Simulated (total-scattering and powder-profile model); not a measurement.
# When intensities mislead: texture in Zn₂SeS

Zn₂SeS, tetragonal, space group P4̄m2 (No. 115), with a = 3.909 Å and c = 5.522 Å (computed by DFT). The lines were simulated for Cu Kα₁ and Kα₂ radiation, once for crystallites that point in all directions alike and once for a sample with a preferred orientation. Lines that stand closer than their width are drawn as one, and each pattern is scaled to its own strongest.

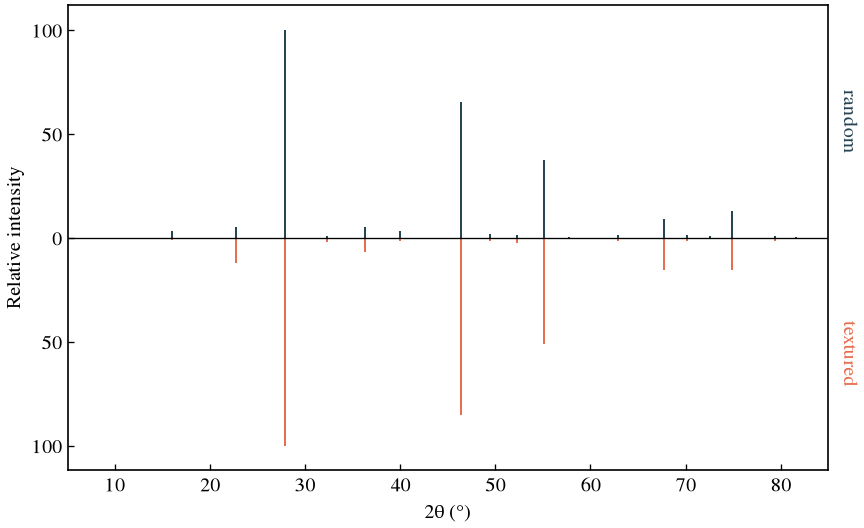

The clearest sign is the peak at 46.4°, (112) and (200): 66 % of the strongest in the random powder, 85 % in the textured one. The texture follows the March–Dollase function with parameter 1.5, over 1: crystallites lie mostly with (001) planes standing on the sample's surface, as needles do, and reflections of planes near to (001) lose. Positions don't change, so such a pattern still fits the lattice but not the intensities that the structure alone would give. Whether Zn₂SeS takes this structure at room conditions isn't tested here.
